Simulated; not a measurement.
# Collinear magnetic orders of NaVSe2, part 2 of 2

A self-consistent run ends on one state, which hangs on the start. Several orders of NaVSe2 are therefore started and their energies compared.

Plane-wave spin-polarised DFT; first run at PBEsol with U = 1.92 eV on V d; each input names its own settings.

So far. Step 2 (Run 1 (ferro +)): The run ends ferromagnetic, with moments up to 1.92 μB.

## Step 3: Order 2, typed as antiferro q=(0,0,1/2) +−

Level of this step: PBEsol with U = 1.92 eV on V d; plane-wave spin-polarised DFT, collinear, default PAW files, self-consistent single point.

Wavevectors q are in fractions of the reciprocal vectors of the first cell as typed.

Opposed moments come next; the k mesh has the same density, so that energies compare.

To compare like with like, the orbital state of the lowest run so far is carried over.

This order needs a doubled cell of 8 atoms.

Input file input.yaml:

```yaml
crystal:
  lattice:
    - [1.8815272839, 1.0863002839, 6.7705448474]
    - [-1.8815272839, 1.0863002839, 6.7705448474]
    - [0.0, -4.3452011354, 13.5410896948]
  atoms:
    - { symbol: Na, position: [0.5, 0.5, 0.25] }
    - { symbol: Na, position: [0.5, 0.5, 0.75] }
    - { symbol: V, position: [0.0, 0.0, 0.0], spin: 2.0 }
    - { symbol: V, position: [0.0, 0.0, 0.5], spin: -2.0 }
    - { symbol: Se, position: [0.2638869, 0.2638869, 0.13194345] }
    - { symbol: Se, position: [0.2638869, 0.2638869, 0.63194345] }
    - { symbol: Se, position: [0.7361131, 0.7361131, 0.36805655] }
    - { symbol: Se, position: [0.7361131, 0.7361131, 0.86805655] }
magnetization:
  spin_polarized: true
kpoints:
  mp_grid: { grid: [10, 10, 5] }
hamiltonian:
  xc: pbesol
  hubbard:
    occupation_matrices:
      a1_more:
        matrix:
          - [0.9584, -0.0445, 0.0257, -0.0044, 0.0077]
          - [-0.0445, 0.3997, 0.0845, 0.1382, -0.0037]
          - [0.0257, 0.0845, 0.4973, 0.1559, 0.1382]
          - [-0.0044, 0.1382, 0.1559, 0.6918, 0.277]
          - [0.0077, -0.0037, 0.1382, 0.277, 0.372]
      a1_less:
        matrix:
          - [0.0533, -0.0017, 0.001, -0.0007, 0.0013]
          - [-0.0017, 0.1877, 0.0, -0.0067, -0.0847]
          - [0.001, 0.0, 0.1877, -0.0925, -0.0067]
          - [-0.0007, -0.0067, -0.0925, 0.1325, -0.0034]
          - [0.0013, -0.0847, -0.0067, -0.0034, 0.1364]
    sites:
      - { site: 2, l: d, u_eff: 1.92, starting_ns: [{ spin: up, occupation_matrix: a1_more }, { spin: down, occupation_matrix: a1_less }] }
      - { site: 3, l: d, u_eff: 1.92, starting_ns: [{ spin: up, occupation_matrix: a1_less }, { spin: down, occupation_matrix: a1_more }] }
scf:
  occupations: { method: fermi_dirac, width: 0.05 }
  lower_state_search: "off"
checkpoint:
  write: ground.run
  compress: false
  write_wavefunctions: false
  write_every: 100000
```

On the command line:

```
$ dft run input.yaml --threads 2 --pin off --max-ram 5120MiB --backend cpu --events-out ev --progress --plain --runs-dir out
```

Numbers of over 12 decimals in the logs are rounded to 6 here.

What it wrote:

```text
Warning: crystal.symmetry: narrowed to the stabiliser of the occupation matrices — unitary ops 4 → 2, anti-unitary 4 → 2; lowered by the specified shells (site 2, l: d), (site 3, l: d); largest admitted image defect 2.2e-16, smallest excluded 5.5e-1 — at a splitting's scale: the group the occupation matrices' own texture admits
[...]
Crystal: 8 atoms, lattice volume = 166.060 Å³
Basis set: ecut = 420 eV, 3271 PW (Γ)
Bands: 68, of which v1, the nominal top of the filled ones, is band 54 counted from 1 (53 counted from 0)
Symmetry: 2 space group operations
k-points: 252 of 500
[...]
Starting moments: Σ|m| = 4 μB on 2 of 8 sites
[...]
SCF iter   1: F=—  HF=-30424.840375 eV  |F-HF|=—  |Δ(HF+E_count)|=         —  Δρ=3.95e-2 (↑3.95e-2 ↓3.95e-2)  dr2=8.25e0  dr2_m=5.08e-1  M=0.000 μB ∫|m|=4.958 μB  β_m=1.00  ethr=3.10e-3  ⟨swp⟩=5.2  Hψ=55334  notcnv=0  defer=93
[...]
SCF iter  33: F=-30423.006741 eV  HF=-30423.006741 eV  |F-HF|=2.86e-8  |Δ(HF+E_count)|=   2.00e-6  Δρ=3.63e-6 (↑3.63e-6 ↓3.63e-6)  dr2=8.05e-9  dr2_m=1.57e-8  M=0.000 μB ∫|m|=4.607 μB  ethr=2.60e-11  ⟨swp⟩=1.2  Hψ=61399  notcnv=0
SCF 1 converged in 33 iterations: F = -30423.006741 eV  dr2 = 8.05e-9
[...]
SCF converged after 33 iterations
Magnetization: 0.0000 μB (54.0000 up, 54.0000 down)
Absolute magnetization: 4.6078 μB (∫|ρ↑−ρ↓|, with the PAW one-centre terms)
[...]
Per-site moments (μB) at R_I (Å): [(-9.750807164153125e-18, 1.211068), (-9.529514053829114e-17, 1.211068), (1.862034, 1.068519), (-1.862034, 1.068519), (-0.014580, 1.068519), (0.014580, 1.068519), (0.014580, 1.068519), (-0.014580, 1.068519)]
Free energy (F): -30423.006741 eV
[...]
Internal energy: -30423.006299 eV  (E = F + TS)
E sigma→0 (E₀):  -30423.006520 eV
Entropy (-TS):   -0.000442 eV (-0.055 meV/atom)
Fermi energy:    8.502279 eV
[...]
--- Specified on-site occupations, and those of the state reported ---
  electrons in the specified blocks: 7.2336 specified, 7.2175 found
  site 3 (l=d) ↓: largest change of an orbital's occupation 0.1765; electrons 2.9192 specified, 2.8808 found; spectral distance 0.0342
  site 2 (l=d) ↑: largest change of an orbital's occupation 0.1765; electrons 2.9192 specified, 2.8808 found; spectral distance 0.0342
[...]
Occupation matrices written to <dir>
```

Run time: 4 min. Hardware: 2 threads of Arm Neoverse V2, shared host; peak memory 3.8 GiB.

Site moment by atom:

| atom | site moment (μB) |
| --- | --- |
| Na1 | 0.00 |
| Na2 | 0.00 |
| V3 | 1.86 |
| V4 | -1.86 |
| Se5 | -0.01 |
| Se6 | 0.01 |
| Se7 | 0.01 |
| Se8 | -0.01 |

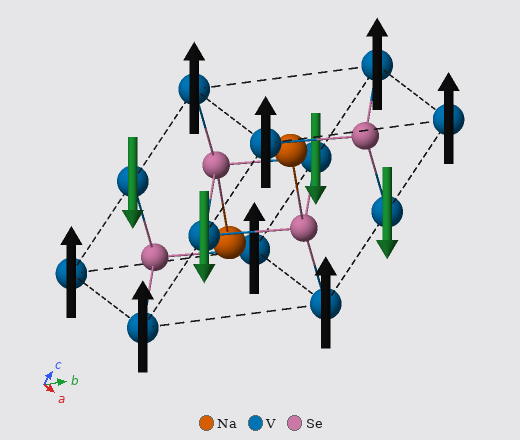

Site moment as arrows, the longest 1.86 μB. Up and down stand for the sign. Arrows give size and sign along the axis of quantisation, drawn up and down the page. The two directions have two colours. Bonds to atoms that aren't drawn are left out. Some periodic images of atoms are drawn too.

The run ends antiferromagnetic, with moments up to 1.86 μB, 6.45 meV an atom above the first run in free energy.

## Step 4: Energies of the orders

Lowest of the starts tried; no proof of the ground state. Ranking, by row:

| typed order | final state | order kept | energy over the lowest (meV an atom) | energy (meV a magnetic atom) | largest moment (μB) | net moment (μB a cell) | atoms |
| --- | --- | --- | --- | --- | --- | --- | --- |
| ferro + | ferromagnetic | yes | 0 | 0 | 1.92 | 2 | 4 |
| antiferro q=(0,0,1/2) +- | antiferromagnetic | yes | 6.446 | 25.78 | 1.862 | 0 | 8 |

## Step 5: Summary of results

* lowest state found: ferromagnetic (typed ferro +)
* largest site moment in that state: 1.92 μB
* net moment a cell in that state: 2 μB
* next state: antiferromagnetic, 25.8 meV a magnetic atom higher

**Reading.** Of the runs that finished, the ferromagnetic state from the start «ferro +» lies lowest, with moments up to 1.92 μB, 26 meV a magnetic atom below the next, an antiferromagnetic state. The moments on V change by no more than 4 % between the orders, so they keep their size.

**Limits.** Only 2 distinct end states were reached, which is no proof of the ground state: further patterns and wavevectors are not in the ranking. The cell is a computed entry of a database, at its computed volume; whether it is the phase that this substance takes at low temperature was not checked, so the results belong to this structure alone.

[Logs and program files are shortened in this print: banners, set-up blocks, solver, clock and traceback lines can be left out without a mark of their own.]

[Logs are printed without paths, hosts, clocks, repeated set-up lines and the standing remarks that a program may print on its own settings, such as how far it seeks lower states.]

[Hosts, paths, dates, database ids (printed as entryN), source tags and the programs' standing remarks are cut or masked in the printed files.]

[Where a cell is said to come from a database of computed structures, the database is the Materials Project.]
